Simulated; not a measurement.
# EuH₂: magnetic order against temperature

EuH₂ in the hexagonal space group P6₃/mmc, a = 4.001 Å and c = 5.483 Å. Classical Heisenberg spins (768 of them), simulated by Monte Carlo with exchange couplings computed with PBEsol with a Hubbard term (U − J = 6.0 eV on Eu, a chosen value on which the result depends).

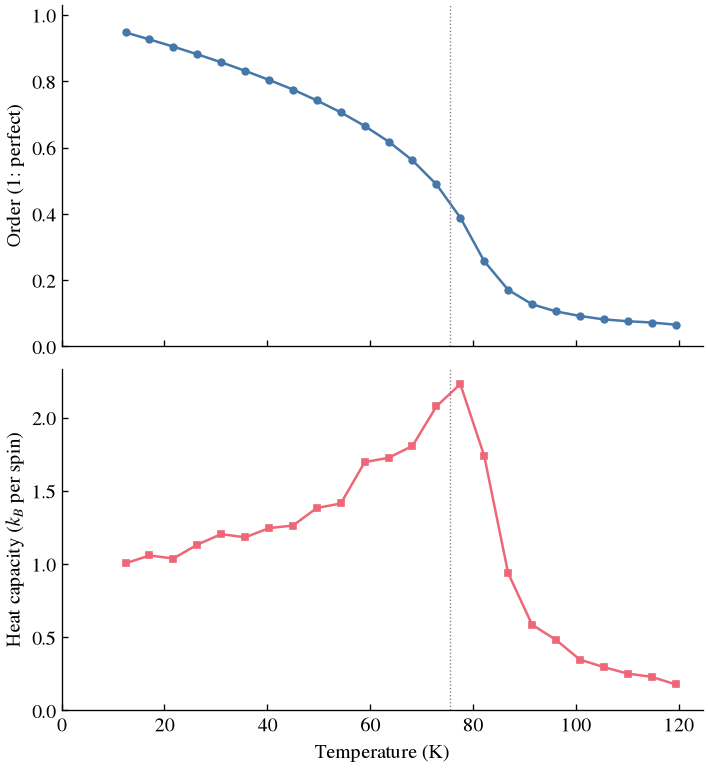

The heat capacity peaks near 75 K, where the ferromagnetic order breaks down; the grid of temperatures makes this uncertain by some 5 K. Mean-field theory with the same couplings puts the transition at 101 K, about 30 % higher, because it leaves out the fluctuations of neighbouring spins. Couplings and temperature belong to the order that was computed; the real material may order differently. Above the peak a little order remains because the simulated piece of crystal is finite, and the scatter of the points is statistical. Towards low temperature the heat capacity tends to one k_B per spin, not to zero: the spins are classical vectors.

The run says nothing on whether this crystal structure is the stable one.

Measured cost: 17 min on 4 threads of Arm Neoverse V1, shared host (SCF, exchange couplings and bands, from a saved state, PBEsol+U, spin-polarised, EuH2, 6 atoms, k-mesh 12×12×8, cutoff 420 eV). The earlier runs whose files it reads are not counted.
